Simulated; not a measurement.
Geometry relaxation, with input and output: HF

System: HF.
Method: RKS PBE0-D4/def2-TZVP.

Figures and captions count atoms from 1; the log counts them from 0 in places.

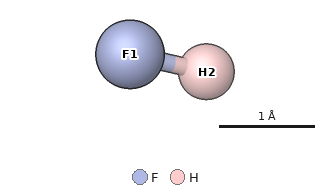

Fig. 1: The starting structure (ball-and-stick view, seen at a tilt; atoms are numbered from 1 in the order of the input).

### Input file
```yaml
crystal:
  periodic: [false, false, false]
  atoms:
    - {symbol: F, position_ang: [1.746715, 0.854302, -1.860101]}
    - {symbol: H, position_ang: [1.245109, 0.077647, -1.796098]}
basis:
  gaussian: {orbitals: def2-TZVP}
hamiltonian: {xc: pbe0, dispersion: d4}
relax: {f_tol: 0.005, max_steps: 200}
```

Hardware: 4 threads of Arm Neoverse V2, 23 GiB of memory available, shared host.

Command:
```bash
dft run in.yaml --threads 4 --pin off --events-out ev --progress --plain --max-ram 9574MiB
```

### The program's output
```
Functional definition: PBE0
  name "PBE0"
  cite "Adamo & Barone, J. Chem. Phys. 110, 6158 (1999) doi:10.1063/1.478522"
  cite "Perdew, Burke & Ernzerhof, Phys. Rev. Lett. 77, 3865 (1996) doi:10.1103/PhysRevLett.77.3865"
  parent pbe
  parameter a = 0.25
  parameter kappa = 0.804
  parameter beta = 0.06672455060314922
  exchange = (1 - a)*pbe_x(kappa = kappa, mu = beta*pi^2/3) + a*exact_x
  correlation = pbe_c(beta = beta)
200 factors; their error is unknown
mean field evaluation 1: about -2730.4206 eV, gradient 3.2e1 eV
mean field evaluation 2: about -2729.1419 eV, gradient 4.6e1 eV
mean field evaluation 4: about -2731.7876 eV, gradient 1.3e-1 eV
mean field evaluation 8: about -2731.8004 eV, gradient 1.2e-2 eV
mean field -2731.80035141 eV, -100.3918112334 hartree, gradient 6.9e-6 eV, S^2 0.000000; 0 other end points of the search recorded, 0 dependent functions left out
the calculation of the forces begins
reference -2731.80035994 eV, -100.3918115471 hartree; 5, 5 occupied and 32, 32 virtual orbitals, 200 factors
relax step   1: F+E_penalty+E_count = -2731.80186690 eV  Δ(F+E_penalty+E_count) = +0.000e0 eV  max|allowed force component| = 3.334e-1 eV/Å  Δτ_max = 0.0000 Å  (21 SCF iters, accepted)
these checks for a lower state are left out or cut short: starts, cluster_reference, orbital_swaps, neighbouring_geometries, increment
200 factors; their error is unknown
mean field evaluation 16: about -2731.7890 eV, gradient 3.4e-4 eV
mean field -2731.80164325 eV, -100.3918587076 hartree, gradient 2.5e-5 eV, S^2 0.000000; 0 other end points of the search recorded, 0 dependent functions left out
the calculation of the forces begins
reference -2731.80165170 eV, -100.3918590185 hartree; 5, 5 occupied and 32, 32 virtual orbitals, 200 factors
relax step   2: F+E_penalty+E_count = -2731.80315699 eV  Δ(F+E_penalty+E_count) = -1.290e-3 eV  max|allowed force component| = 6.904e-2 eV/Å  Δτ_max = 0.0027 Å  (25 SCF iters, accepted)
these checks for a lower state are left out or cut short: starts, cluster_reference, orbital_swaps, neighbouring_geometries, increment
200 factors; their error is unknown
mean field -2731.80169996 eV, -100.3918607918 hartree, gradient 2.5e-5 eV, S^2 0.000000; 0 other end points of the search recorded, 0 dependent functions left out
the calculation of the forces begins
reference -2731.80170840 eV, -100.3918611018 hartree; 5, 5 occupied and 32, 32 virtual orbitals, 200 factors
relax step   3: F+E_penalty+E_count = -2731.80321324 eV  Δ(F+E_penalty+E_count) = -5.626e-5 eV  max|allowed force component| = 1.209e-3 eV/Å  Δτ_max = 0.0007 Å  (25 SCF iters, accepted)
200 factors; their error is unknown
mean field evaluation 32: about -2731.7890 eV, gradient 2.0e-5 eV
```

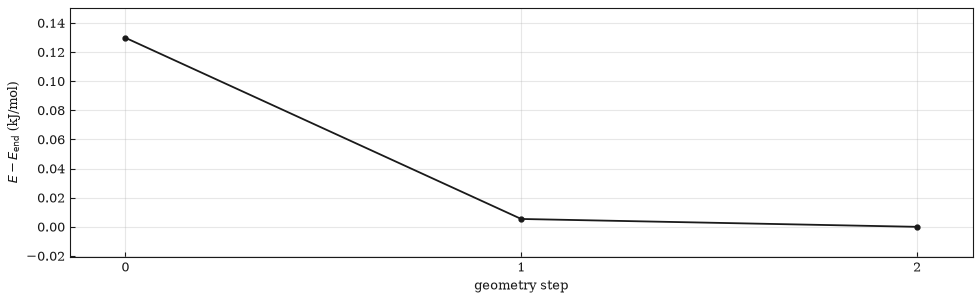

Fig. 2: Progress of the relaxation, step by step (the first geometry is step 0 here and step 1 in the log). The atoms keep their places after the best rigid fit (all moves are under 0.005 Å). Distances before and after: F1–H2 0.927 → 0.920 Å. The energy falls by 0.13 kJ/mol in 2 geometry steps. The largest force component goes from 0.33 to 0.0012 eV/Å. (Atoms are counted from 1 in the order of the input.)

```
mean field -2731.80169996 eV, -100.3918607918 hartree, gradient 2.5e-5 eV, S^2 0.000000; 1 other end points of the search recorded, 0 dependent functions left out
the calculation of the forces begins
reference -2731.80170840 eV, -100.3918611018 hartree; 5, 5 occupied and 32, 32 virtual orbitals, 200 factors
Total energy: -2731.80322168 eV, -100.3919167140 hartree
Atom 0 at     1.744892     0.851479    -1.859868 Å, force     0.000781     0.001209    -0.000100 eV/Å
Atom 1 at     1.246932     0.080470    -1.796331 Å, force    -0.000781    -0.001209     0.000100 eV/Å
Dipole moment:    -0.216939    -0.335895     0.027681 e Å
```

### Trajectory as extended XYZ (Å, eV, eV/Å), 3 frames, from step=1 to step=3
```
2
Properties=species:S:1:pos:R:3:forces:R:3 step=1 energy=-2731.80187
F     1.7467    0.8543   -1.8601   -0.2153  -0.3334   0.0275
H     1.2451    0.0776   -1.7961    0.2153   0.3334  -0.0275
2
Properties=species:S:1:pos:R:3:forces:R:3 step=2 energy=-2731.80316
F     1.7453    0.8521   -1.8599   -0.0446  -0.0690   0.0057
H     1.2466    0.0799   -1.7963    0.0446   0.0690  -0.0057
2
Properties=species:S:1:pos:R:3:forces:R:3 step=3 energy=-2731.80321
F     1.7449    0.8515   -1.8599    0.0008   0.0012  -0.0001
H     1.2469    0.0805   -1.7963   -0.0008  -0.0012   0.0001
```

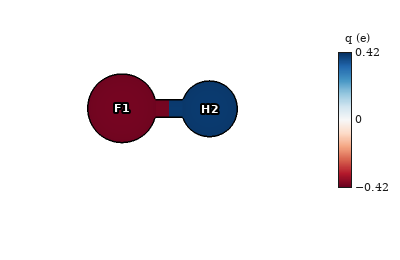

Fig. 3: Mulliken charges, as the colour of each atom (ball-and-stick view, seen at a tilt; atoms are numbered from 1 in the order of the input; Mulliken charges depend strongly on the basis). By element: F −0.40 and H +0.40 e.

### Summary

| quantity | value |
| --- | --- |
| outcome | converged |
| total energy | −2731.8032 eV |
| mean-field energy | −2731.8017 eV |
| dispersion energy | −0.0015 eV |
| SCF solution under orbital rotations | stable |
| largest force (length of the vector) at the end | 0.001 eV/Å |
| dipole moment | 1.93 D |
| peak memory | 0.5 GiB |

Timing: the PBE0-D4/def2-TZVP relaxation behind this (2 atoms in its input) took 0.35 s (wall time) on 4 threads of Arm Neoverse V2. The machine was shared, and the program was a development build.
